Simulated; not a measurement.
# A point defect in ZnSe: what the electrons do

Supercell: a = 12.02 Å, b = 12.02 Å, c = 12.02 Å, α = 60.00°, β = 60.00°, γ = 60.00°.

All numbers below come from DFT PBE, scalar-relativistic, plane waves, PAW.

Core electrons are frozen (PAW), so the maps are meaningful between the atoms, not at the nuclei.

## 1. The defect

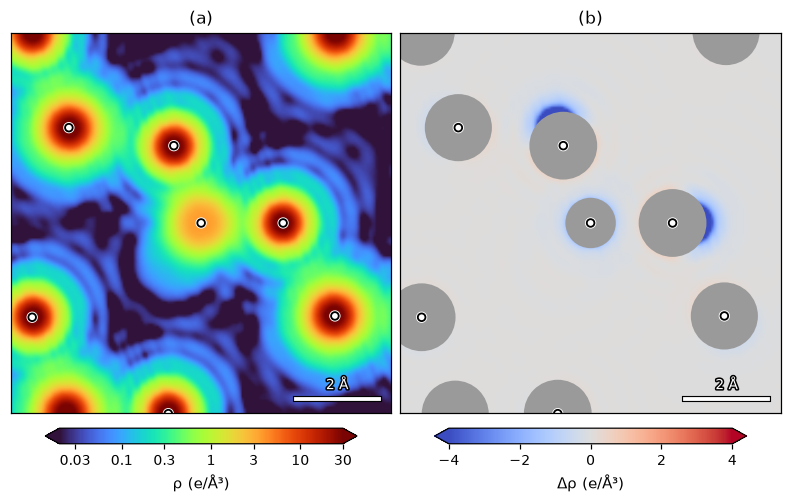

A point defect in ZnSe, in a 54-site supercell (relaxed): (a) valence pseudo-density and (b) its difference from the perfect crystal, on a plane through the defect site (centre) and two of its neighbours; periodic copies of the defect may show near the edges. Circles mark nuclei; grey discs cover the cores in (b).

Host space group F-43m; k mesh 1×1×1 (Γ alone, too coarse to place levels well against the band edges), Gaussian smearing of 0.05 eV; spin-polarised. The defect started at one place with small seeded moments; other sites and spin states weren't tried.

Question: Which defect is it: a zinc vacancy, N on a selenium site or interstitial Li?

Answer: N on a selenium site: the site holds an atom whose density differs from that of its host twins. Counted by group (filled d shells left out), the cell holds 1 valence electron fewer than the perfect one, and no moment. The electron count is odd, yet no moment remains: both spins share partly filled bands (by smearing, or filled at some k-points only), which isn't shown to be the ground state.

## 2. States near the Fermi level

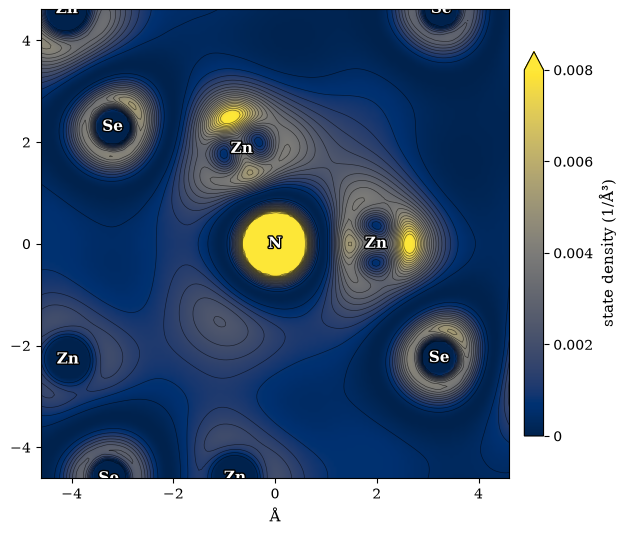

N on a selenium site in ZnSe (54-site supercell, relaxed). Density of the Kohn–Sham states between +1.02 and +1.08 eV from the Fermi level, scaled to one electron: a map on a plane through the defect site (centre) and two of its neighbours; periodic copies of the defect may show near the edges.

Question: Describe this state.

Answer: The summed density of these states is spread over much of the cell: about 15 % lies on the five atoms within 2.0 Å of the site, out of 54.
- Shares are sums over atomic cells sized by the Bader volumes.
- Projected on a minimal set of atomic orbitals, a measure other than the cells, its character is Zn 4s (70 %) and Se 4s (25 %).
- The window holds 2 spin-orbitals, empty.
- The perfect supercell's gap on this k mesh is 1.3 eV (semilocal functionals narrow gaps, and a coarse mesh can miss the band edges).

## 3. Changing the charge

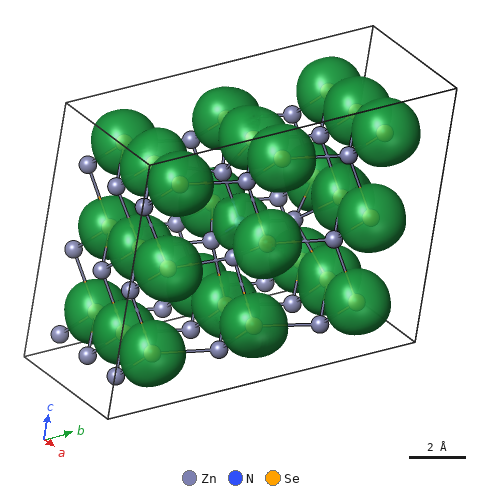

N on a selenium site in ZnSe (54-site supercell, charge −1 at the neutral defect's positions). Change of density from the neutral defect, for each electron added, positive where density is gained: green surfaces at +0.0015, none at −0.0015 1/Å³, in the supercell (defect at the centre) seen slightly off an axis (the regions close to the nuclei are left out). Cores are masked to 0.8 Å (Zn), 0.6 Å (N) and 0.8 Å (Se).

Host space group F-43m; k mesh 1×1×1 (Γ alone, too coarse to place levels well against the band edges), Gaussian smearing of 0.05 eV; spin-polarised; the charge is compensated by a uniform background, with no correction for the cell's size. The defect started at one place with small seeded moments; other sites and spin states weren't tried.

Question: Does the defect hold the charge?

Answer: The map is the change of the whole density, so it holds the host's screening as well as the carrier: under 10 % of it stands above the even share that like atoms far from the site hold, and under 10 % lies on the five atoms within 2.0 Å of the site, out of 54.
Shares are sums over atomic cells sized by the Bader volumes.
Neither charge state keeps a moment in this calculation; in the one with an odd electron count both spins share partly filled bands, which isn't shown to be the ground state.
The neutral cell has no gap at its Fermi level: its highest electrons sit in a partly filled band, so moments needn't be whole; PBE's narrow gaps, its spreading of carriers and the small cell can add to this.

Time and hardware: 5 timed runs behind this (inputs of 54 atoms) took 7.9 s to 1.9 min of wall time each (median 1.7 min), on 8 threads of Arm Neoverse V2. Launch command: `dft run input.yaml --threads 8 --pin off --max-ram 16384MiB --backend cpu --events-out ev --progress --plain --runs-dir out`. The machines were shared with other jobs. The program was a development build.
